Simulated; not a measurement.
# Si2H4+ (doublet): correlated methods under varied settings

Aim: run Si2H4+ (doublet) at one geometry under a spread of methods and options, and see what each costs and gives.

Program: an electronic-structure code, Gaussian basis. Level of theory: the settings change from run to run. These are calculated values, not measurements.

26 further runs of the same task are left out: 10 that didn't finish, 16 set aside as unsound or not needed.

**1. The system**

The geometry is a PBE0/def2-TZVP stationary point (not a proven minimum) of the parent state, kept for this charge and spin.

6 atoms, charge 1, spin multiplicity 2.

Atoms are counted from 1 here; the program's logs count them from 0.

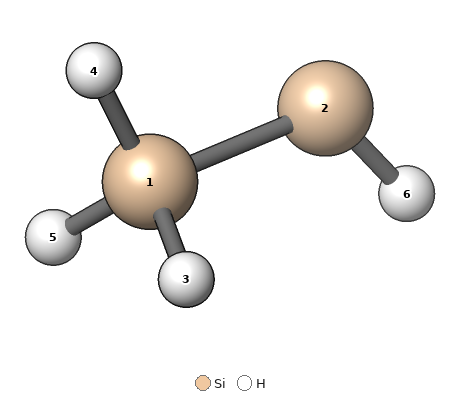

The geometry (silicon light orange, hydrogen white); atoms are numbered from 1 in the order of the file.

As a file:

```xyz
6
H4Si2
Si    0.0000   -0.0423    1.1069
Si    0.0000    0.0877   -1.2063
H     1.2091   -0.7474    1.6139
H     0.0000    1.3526    1.6175
H    -1.2091   -0.7474    1.6139
H     0.0000   -1.1242   -2.0764
```

**2. NEVPT4(SD)(9,6)/6-31G**

in.yaml reads:

```yaml
crystal:
  periodic: [false, false, false]
  atoms:
    - {symbol: Si, position_ang: [0.000000, -0.042283, 1.106932]}
    - {symbol: Si, position_ang: [0.000000, 0.087730, -1.206301]}
    - {symbol: H, position_ang: [1.209065, -0.747364, 1.613865]}
    - {symbol: H, position_ang: [0.000001, 1.352573, 1.617487]}
    - {symbol: H, position_ang: [-1.209066, -0.747363, 1.613865]}
    - {symbol: H, position_ang: [-0.000001, -1.124200, -2.076363]}
basis:
  gaussian: {orbitals: 6-31G}
total_charge: 1
magnetization: {spin_polarized: false, initial_magnetization: 1}
correlation: {method: fic_nevpt4_sd, electrons: valence, active_space: {window: {electrons: 9, orbitals: 6}}}
scf: {lower_state_search: off}
```

Run with:

```bash
$ dft run in.yaml --threads 1 --pin off --events-out ev --progress --plain --max-ram 2393MiB
```

What it wrote:

```text
Functional definition: HF
  name "HF"
  cite "Fock, Z. Phys. 61, 126 (1930) doi:10.1007/BF01340294"
  parent pbe
  exchange = exact_x
  correlation = 0
these checks for a lower state are left out or cut short: stability, starts, cluster_reference, orbital_swaps, neighbouring_geometries, increment
408 factors; integrals over basis functions are off by at most 2.0e-4 eV
mean field evaluation 1: about -15774.4246 eV, gradient 1.1e1 eV
mean field evaluation 2: about -15774.4299 eV, gradient 1.1e1 eV
mean field evaluation 4: about -15775.5015 eV, gradient 1.0e0 eV
mean field evaluation 8: about -15775.5149 eV, gradient 7.4e-4 eV
mean field -15775.51491920 eV, -579.7394802527 hartree, gradient 1.6e-6 eV, S^2 0.750000; 0 other end points of the search recorded, 0 dependent functions left out
reference -15775.51491920 eV, -579.7394802527 hartree; 16, 15 occupied and 18, 19 virtual orbitals, 408 factors
state -15775.71935335 eV, -579.7469930690 hartree
state -15775.71935335 eV, -579.7469930690 hartree; corrected -15778.52981428 eV, -579.8502756030 hartree
WARN: 1 active orbitals are nearly empty or full. The corrections depend on them more than the energy does, and are more stable in an active space without them
Total energy: -15778.52981428 eV, -579.8502756030 hartree
Checks for a lower state left out: stability, starts, cluster_reference, orbital_swaps, neighbouring_geometries, increment
```

Wall time 0.84 s (1 thread of Arm Neoverse V1, shared host).

From the report: 44 determinants; active occupations 2.00, 2.00, 2.00, 1.98, 1.00, 0.02. The report marks this result as in doubt.

**3. BCCD(T) on UHF/def2-SVP**

Edit in.yaml of step 2 so:

```diff
@@ -10,6 +10,6 @@
 basis:
-  gaussian: {orbitals: 6-31G}
+  gaussian: {orbitals: def2-SVP}
 total_charge: 1
-magnetization: {spin_polarized: false, initial_magnetization: 1}
-correlation: {method: fic_nevpt4_sd, electrons: valence, active_space: {window: {electrons: 9, orbitals: 6}}}
-scf: {lower_state_search: off}
+magnetization: {spin_polarized: true, initial_magnetization: 1}
+correlation: {method: bccd_t, electrons: outside_noble_gas}
+scf: {lower_state_search: light}
```

The command is unchanged.

What it wrote, shortened:

```text
Functional definition: HF
  name "HF"
  cite "Fock, Z. Phys. 61, 126 (1930) doi:10.1007/BF01340294"
  parent pbe
[...]
540 factors; integrals over basis functions are off by at most 1.2e-3 eV
[...]
mean field -15773.30576456 eV, -579.6582953170 hartree, gradient 1.3e-6 eV, S^2 0.757366; 3 other end points of the search recorded, 0 dependent functions left out
determinant -15773.30576456 eV, -579.6582953170 hartree, with singles and doubles -15778.80577316 eV, -579.8604169049 hartree
determinant -15771.89814862 eV, -579.6065663853 hartree, with singles and doubles -15777.51537717 eV, -579.8129957270 hartree
10 core orbitals not correlated: weight in the atoms' cores, before any rotation towards them, 1.000 or more for the frozen orbitals, at most 0.000 for the correlated occupied ones
reference -15773.30576456 eV, -579.6582953170 hartree; 6, 5 occupied and 40, 41 virtual orbitals, 540 factors
second order -4.33374845 eV of doubles, -0.00000000 eV of singles
cycle   1  -5.49511630 eV  change    4.9e-3 eV  update   4.5e-3
[...]
cycle   8  -5.49358838 eV  change   -5.6e-6 eV  update   1.1e-5
perturbative correction -0.14529779 eV, -0.0053395952 hartree
Total energy: -15778.94465073 eV, -579.8655205616 hartree
```

It took 3.1 s on 1 thread of Arm Neoverse V1, shared host.

From the report: ⟨S²⟩ of the determinant 0.757 (pure doublet: 0.75); correlation -5.6389 eV; largest double amplitude 0.04.

**4. MP2 on ROHF/cc-pVDZ**

Edit in.yaml of step 3 so:

```diff
@@ -10,6 +10,6 @@
 basis:
-  gaussian: {orbitals: def2-SVP}
+  gaussian: {orbitals: cc-pVDZ, point_charges: [{charge: -1.00, position_ang: [4.431, 0.129, -0.644]}]}
 total_charge: 1
-magnetization: {spin_polarized: true, initial_magnetization: 1}
-correlation: {method: bccd_t, electrons: outside_noble_gas}
-scf: {lower_state_search: light}
+magnetization: {spin_polarized: false, initial_magnetization: 1}
+correlation: {method: mp2, electrons: outside_noble_gas}
+scf: {lower_state_search: off}
```

Launched as before.

What it wrote, shortened:

```text
Functional definition: HF
  name "HF"
  cite "Fock, Z. Phys. 61, 126 (1930) doi:10.1007/BF01340294"
  parent pbe
[...]
539 factors; integrals over basis functions are off by at most 1.1e-3 eV
[...]
mean field -15781.63415464 eV, -579.9643580072 hartree, gradient 2.0e-6 eV, S^2 0.750000; 0 other end points of the search recorded, 0 dependent functions left out
10 core orbitals not correlated: weight in the atoms' cores, before any rotation towards them, 1.000 or more for the frozen orbitals, at most 0.000 for the correlated occupied ones
reference -15781.63415464 eV, -579.9643580072 hartree; 6, 5 occupied and 40, 41 virtual orbitals, 539 factors
second order -4.33975985 eV of doubles, -0.03500477 eV of singles
Total energy: -15786.00891926 eV, -580.1251276417 hartree
Checks for a lower state left out: stability, starts, cluster_reference, orbital_swaps, neighbouring_geometries, increment
```

Run time: 0.36 s. Hardware: 1 thread of Arm Neoverse V1, shared host.

**5. BCCD on UHF/cc-pVDZ**

Edit in.yaml of step 4 so:

```diff
@@ -10,6 +10,6 @@
 basis:
-  gaussian: {orbitals: cc-pVDZ, point_charges: [{charge: -1.00, position_ang: [4.431, 0.129, -0.644]}]}
+  gaussian: {orbitals: cc-pVDZ}
 total_charge: 1
-magnetization: {spin_polarized: false, initial_magnetization: 1}
-correlation: {method: mp2, electrons: outside_noble_gas}
-scf: {lower_state_search: off}
+magnetization: {spin_polarized: true, initial_magnetization: 1}
+correlation: {method: bccd, electrons: valence, diis_vectors: 2}
+output: {forces: true}
```

Same command.

What it wrote, shortened:

```text
Functional definition: HF
  name "HF"
  cite "Fock, Z. Phys. 61, 126 (1930) doi:10.1007/BF01340294"
  parent pbe
[...]
539 factors; integrals over basis functions are off by at most 1.1e-3 eV
[...]
mean field -15778.37369517 eV, -579.8445383318 hartree, gradient 1.4e-6 eV, S^2 0.758427; 3 other end points of the search recorded, 0 dependent functions left out
determinant -15778.37369517 eV, -579.8445383318 hartree, with singles and doubles -15783.90723099 eV, -580.0478920224 hartree
determinant -15776.95550013 eV, -579.7924206252 hartree, with singles and doubles -15782.60562218 eV, -580.0000587809 hartree
10 core orbitals not correlated: weight in the atoms' cores, before any rotation towards them, 1.000 or more for the frozen orbitals, at most 0.000 for the correlated occupied ones
reference -15778.37369517 eV, -579.8445383318 hartree; 6, 5 occupied and 40, 41 virtual orbitals, 539 factors
second order -4.33412603 eV of doubles, -0.00000000 eV of singles
cycle   1  -5.52825764 eV  change    5.3e-3 eV  update   4.5e-3
[...]
cycle  16  -5.52669095 eV  change    3.1e-8 eV  update   6.3e-7
[...]
Total energy: -15783.90038612 eV, -580.0476404780 hartree
Atom 0 at     0.000000    -0.042283     1.106932 Å, force     0.000000     0.247659     2.294337 eV/Å
Atom 1 at     0.000000     0.087730    -1.206301 Å, force    -0.000000    -0.082369    -0.936526 eV/Å
Atom 2 at     1.209065    -0.747364     1.613865 Å, force     0.163205    -0.092381    -0.479267 eV/Å
Atom 3 at     0.000001     1.352573     1.617487 Å, force     0.000000     0.061990    -0.291586 eV/Å
Atom 4 at    -1.209066    -0.747363     1.613865 Å, force    -0.163205    -0.092381    -0.479267 eV/Å
Atom 5 at    -0.000001    -1.124200    -2.076363 Å, force    -0.000000    -0.042518    -0.107692 eV/Å
Dipole moment:    -0.000000    -0.017174    -0.596221 e Å
```

Wall time 7 s (1 thread of Arm Neoverse V1, shared host).

From the report: ⟨S²⟩ of the determinant 0.758 (pure doublet: 0.75); correlation -5.5267 eV; largest double amplitude 0.04.

**6. CCSD on UHF/cc-pVDZ**

Edit in.yaml of step 5 so:

```diff
@@ -13,3 +13,3 @@
 magnetization: {spin_polarized: true, initial_magnetization: 1}
-correlation: {method: bccd, electrons: valence, diis_vectors: 2}
-output: {forces: true}
+correlation: {method: ccsd, electrons: valence}
+accuracy: high
```

The command is unchanged.

What it wrote, shortened:

```text
Functional definition: HF
  name "HF"
  cite "Fock, Z. Phys. 61, 126 (1930) doi:10.1007/BF01340294"
  parent pbe
[...]
1271 factors; integrals over basis functions are off by at most 3.6e-9 eV
[...]
mean field -15778.37373737 eV, -579.8445398825 hartree, gradient 3.7e-8 eV, S^2 0.758427; 3 other end points of the search recorded, 0 dependent functions left out
determinant -15778.37373737 eV, -579.8445398825 hartree, with singles and doubles -15783.90725637 eV, -580.0478929551 hartree
determinant -15776.95554857 eV, -579.7924224055 hartree, with singles and doubles -15782.60564892 eV, -580.0000597636 hartree
10 core orbitals not correlated: weight in the atoms' cores, before any rotation towards them, 1.000 or more for the frozen orbitals, at most 0.000 for the correlated occupied ones
reference -15778.37373737 eV, -579.8445398825 hartree; 6, 5 occupied and 40, 41 virtual orbitals, 1271 factors
second order -4.33417278 eV of doubles, -0.00000000 eV of singles
cycle   1  -5.53363591 eV  change   -1.2e-4 eV  update   8.7e-4
[...]
cycle  19  -5.53391833 eV  change  -6.2e-10 eV  update  7.6e-10
Total energy: -15783.90765570 eV, -580.0479076301 hartree
```

Run time: 5.5 s. Hardware: 1 thread of Arm Neoverse V1, shared host.

From the report: ⟨S²⟩ of the determinant 0.758 (pure doublet: 0.75); correlation -5.5339 eV; T1 0.018; largest double amplitude 0.04.

**7. BCCD on UHF/6-31G**

Edit in.yaml of step 6 so:

```diff
@@ -10,6 +10,5 @@
 basis:
-  gaussian: {orbitals: cc-pVDZ}
+  gaussian: {orbitals: 6-31G}
 total_charge: 1
 magnetization: {spin_polarized: true, initial_magnetization: 1}
-correlation: {method: ccsd, electrons: valence}
-accuracy: high
+correlation: {method: bccd, electrons: all}
```

Launched as before.

What it wrote, shortened:

```text
Functional definition: HF
  name "HF"
  cite "Fock, Z. Phys. 61, 126 (1930) doi:10.1007/BF01340294"
  parent pbe
[...]
408 factors; integrals over basis functions are off by at most 2.0e-4 eV
[...]
mean field -15775.53031307 eV, -579.7400459667 hartree, gradient 8.7e-6 eV, S^2 0.752132; 3 other end points of the search recorded, 0 dependent functions left out
determinant -15775.53031307 eV, -579.7400459667 hartree, with singles and doubles -15778.89858011 eV, -579.8638274973 hartree
determinant -15774.18553573 eV, -579.6906263111 hartree, with singles and doubles -15777.67287808 eV, -579.8187837788 hartree
reference -15775.53031307 eV, -579.7400459667 hartree; 16, 15 occupied and 18, 19 virtual orbitals, 408 factors
second order -2.49434049 eV of doubles, -0.00000000 eV of singles
cycle   1  -3.36666165 eV  change    1.6e-3 eV  update   2.6e-3
[...]
cycle   6  -3.36563883 eV  change   -1.0e-5 eV  update   1.4e-5
Total energy: -15778.89595190 eV, -579.8637309125 hartree
```

It took 2.1 s on 1 thread of Arm Neoverse V1, shared host.

From the report: ⟨S²⟩ of the determinant 0.752 (pure doublet: 0.75); correlation -3.3656 eV; largest double amplitude 0.04.

**8. BCCD on UHF/cc-pVDZ**

Edit in.yaml of step 7 so:

```diff
@@ -10,5 +10,7 @@
 basis:
-  gaussian: {orbitals: 6-31G}
+  gaussian: {orbitals: cc-pVDZ}
 total_charge: 1
 magnetization: {spin_polarized: true, initial_magnetization: 1}
-correlation: {method: bccd, electrons: all}
+correlation: {method: bccd, electrons: valence, diis_vectors: 2}
+scf: {lower_state_search: full}
+output: {forces: true}
```

Launched as before.

What it wrote, shortened:

```text
Functional definition: HF
  name "HF"
  cite "Fock, Z. Phys. 61, 126 (1930) doi:10.1007/BF01340294"
  parent pbe
[...]
539 factors; integrals over basis functions are off by at most 1.1e-3 eV
[...]
mean field -15778.37369517 eV, -579.8445383318 hartree, gradient 1.4e-6 eV, S^2 0.758427; 7 other end points of the search recorded, 0 dependent functions left out
determinant -15778.37369517 eV, -579.8445383318 hartree, with singles and doubles -15783.90723099 eV, -580.0478920224 hartree
determinant -15776.95550013 eV, -579.7924206252 hartree, with singles and doubles -15782.60562218 eV, -580.0000587809 hartree
10 core orbitals not correlated: weight in the atoms' cores, before any rotation towards them, 1.000 or more for the frozen orbitals, at most 0.000 for the correlated occupied ones
reference -15778.37369517 eV, -579.8445383318 hartree; 6, 5 occupied and 40, 41 virtual orbitals, 539 factors
second order -4.33412603 eV of doubles, -0.00000000 eV of singles
cycle   1  -5.52825764 eV  change    5.3e-3 eV  update   4.5e-3
[...]
cycle  16  -5.52669095 eV  change    3.1e-8 eV  update   6.3e-7
[...]
Total energy: -15783.90038612 eV, -580.0476404780 hartree
Atom 0 at     0.000000    -0.042283     1.106932 Å, force     0.000000     0.247659     2.294337 eV/Å
Atom 1 at     0.000000     0.087730    -1.206301 Å, force    -0.000000    -0.082369    -0.936526 eV/Å
Atom 2 at     1.209065    -0.747364     1.613865 Å, force     0.163205    -0.092381    -0.479267 eV/Å
Atom 3 at     0.000001     1.352573     1.617487 Å, force     0.000000     0.061990    -0.291586 eV/Å
Atom 4 at    -1.209066    -0.747363     1.613865 Å, force    -0.163205    -0.092381    -0.479267 eV/Å
Atom 5 at    -0.000001    -1.124200    -2.076363 Å, force    -0.000000    -0.042518    -0.107692 eV/Å
Dipole moment:    -0.000000    -0.017174    -0.596221 e Å
```

It took 8 s on 1 thread of Arm Neoverse V1, shared host.

From the report: ⟨S²⟩ of the determinant 0.758 (pure doublet: 0.75); correlation -5.5267 eV; largest double amplitude 0.04.

**9. CCSD(T) on ROHF/cc-pVDZ**

Edit in.yaml of step 8 so:

```diff
@@ -12,5 +12,4 @@
 total_charge: 1
-magnetization: {spin_polarized: true, initial_magnetization: 1}
-correlation: {method: bccd, electrons: valence, diis_vectors: 2}
-scf: {lower_state_search: full}
-output: {forces: true}
+magnetization: {spin_polarized: false, initial_magnetization: 1}
+correlation: {method: ccsd_t, electrons: outside_noble_gas, diis_vectors: 1}
+scf: {lower_state_search: off}
```

Launched as before.

What it wrote, shortened:

```text
Functional definition: HF
  name "HF"
  cite "Fock, Z. Phys. 61, 126 (1930) doi:10.1007/BF01340294"
  parent pbe
[...]
539 factors; integrals over basis functions are off by at most 1.1e-3 eV
[...]
mean field -15778.31238920 eV, -579.8422853788 hartree, gradient 2.0e-6 eV, S^2 0.750000; 0 other end points of the search recorded, 0 dependent functions left out
10 core orbitals not correlated: weight in the atoms' cores, before any rotation towards them, 1.000 or more for the frozen orbitals, at most 0.000 for the correlated occupied ones
reference -15778.31238920 eV, -579.8422853788 hartree; 6, 5 occupied and 40, 41 virtual orbitals, 539 factors
second order -4.35610261 eV of doubles, -0.03554832 eV of singles
cycle   1  -5.23726660 eV  change   -8.4e-1 eV  update   7.6e-2
[...]
cycle  19  -5.59305281 eV  change   -1.3e-6 eV  update   9.6e-6
perturbative correction -0.13969160 eV, -0.0051335717 hartree
Total energy: -15784.04513361 eV, -580.0529598503 hartree
Checks for a lower state left out: stability, starts, cluster_reference, orbital_swaps, neighbouring_geometries, increment
```

It took 1.5 s on 1 thread of Arm Neoverse V1, shared host.

From the report: correlation -5.7327 eV; T1 0.023; largest double amplitude 0.04.

**10. CCSD(T)/STO-3G**

Edit in.yaml of step 9 so:

```diff
@@ -10,6 +10,9 @@
 basis:
-  gaussian: {orbitals: cc-pVDZ}
+  gaussian: {orbitals: STO-3G}
 total_charge: 1
-magnetization: {spin_polarized: false, initial_magnetization: 1}
-correlation: {method: ccsd_t, electrons: outside_noble_gas, diis_vectors: 1}
+magnetization: {spin_polarized: true, initial_magnetization: 1}
+hamiltonian: {xc: {name: B3LYP}}
+correlation: {method: ccsd_t, electrons: all}
+accuracy: high
 scf: {lower_state_search: off}
+output: {forces: true}
```

Same command.

What it wrote, shortened:

```text
Functional definition: B3LYP
  name "B3LYP"
  cite "Stephens, Devlin, Chabalowski & Frisch, J. Phys. Chem. 98, 11623 (1994) doi:10.1021/j100096a001"
  cite "Becke, Phys. Rev. A 38, 3098 (1988) doi:10.1103/PhysRevA.38.3098"
  cite "Lee, Yang & Parr, Phys. Rev. B 37, 785 (1988) doi:10.1103/PhysRevB.37.785"
  cite "Vosko, Wilk & Nusair, Can. J. Phys. 58, 1200 (1980) doi:10.1139/p80-159"
[...]
386 factors; integrals over basis functions are off by at most 7.6e-9 eV
[...]
mean field -15629.47739945 eV, -574.3727003894 hartree, gradient 5.0e-8 eV, S^2 0.750453; 0 other end points of the search recorded, 0 dependent functions left out
reference -15599.49793052 eV, -573.2709752270 hartree; 16, 15 occupied and 6, 7 virtual orbitals, 386 factors
second order -2.04424728 eV of doubles, -0.24126118 eV of singles
cycle   1  -2.78281860 eV  change   -5.0e-1 eV  update   6.5e-2
[...]
cycle  20  -3.09583801 eV  change   7.5e-10 eV  update   2.8e-9
perturbative correction -0.03660728 eV, -0.0013452929 hartree
[...]
Total energy: -15602.63037581 eV, -573.3860904685 hartree
Atom 0 at     0.000000    -0.042283     1.106932 Å, force     0.000000     0.237375     2.036232 eV/Å
Atom 1 at     0.000000     0.087730    -1.206301 Å, force    -0.000000    -0.303631    -0.197465 eV/Å
Atom 2 at     1.209065    -0.747364     1.613865 Å, force    -0.504255     0.303514    -0.756163 eV/Å
Atom 3 at     0.000001     1.352573     1.617487 Å, force    -0.000000    -0.720143    -0.533917 eV/Å
Atom 4 at    -1.209066    -0.747363     1.613865 Å, force     0.504255     0.303514    -0.756163 eV/Å
Atom 5 at    -0.000001    -1.124200    -2.076363 Å, force     0.000000     0.179370     0.207475 eV/Å
Dipole moment:    -0.000000     0.038916    -0.723320 e Å
Checks for a lower state left out: starts, cluster_reference, orbital_swaps, neighbouring_geometries, increment
```

Run time: 7.5 s. Hardware: 1 thread of Arm Neoverse V1, shared host.

From the report: ⟨S²⟩ of the determinant 0.750 (pure doublet: 0.75); correlation -3.1324 eV; T1 0.011; largest double amplitude 0.07. The orbitals are Kohn-Sham ones, so correlation energy and T1 don't compare with those on Hartree-Fock orbitals.

**11. All runs side by side**

Where basis and cores are those of an earlier UCCSDT(Q)/cc-pVDZ run (-15784.0859 eV), and the state is the same kind, the miss against it is given. † marks a result that the program doubts.

| level | correlated | functions | energy (eV) | from UCCSDT(Q) (meV) | time |
| --- | --- | --- | --- | --- | --- |
| NEVPT4(SD)(9,6)/6-31G † | valence | 34 | -15778.5298 |  | 0.84 s |
| BCCD(T) on UHF/def2-SVP | outside noble gas | 56 | -15778.9447 |  | 3.1 s |
| MP2 on ROHF/cc-pVDZ (beside a point charge) | outside noble gas | 56 | -15786.0089 |  | 0.36 s |
| BCCD on UHF/cc-pVDZ | valence | 56 | -15783.9004 | 185.5 | 7 s |
| CCSD on UHF/cc-pVDZ | valence | 56 | -15783.9077 | 178.2 | 5.5 s |
| BCCD on UHF/6-31G | all | 34 | -15778.8960 |  | 2.1 s |
| BCCD on UHF/cc-pVDZ | valence | 56 | -15783.9004 | 185.5 | 8 s |
| CCSD(T) on ROHF/cc-pVDZ | outside noble gas | 56 | -15784.0451 | 40.8 | 1.5 s |
| CCSD(T)/STO-3G (on B3LYP orbitals) | all | 22 | -15602.6304 |  | 7.5 s |

**12. What came out**

| quantity | value |
| --- | --- |
| runs | 9 |
| quickest | MP2 on ROHF/cc-pVDZ (beside a point charge), 0.36 s |
| slowest | BCCD on UHF/cc-pVDZ, 8 s |

Total energies in different bases, with other cores or another treatment of relativity can't be set against each other. BCCD on UHF/cc-pVDZ took 22 times as long as MP2 on ROHF/cc-pVDZ (beside a point charge); the jobs differ in more than the method. Among the correlated runs with a miss given, it spans +41 to +186 meV.
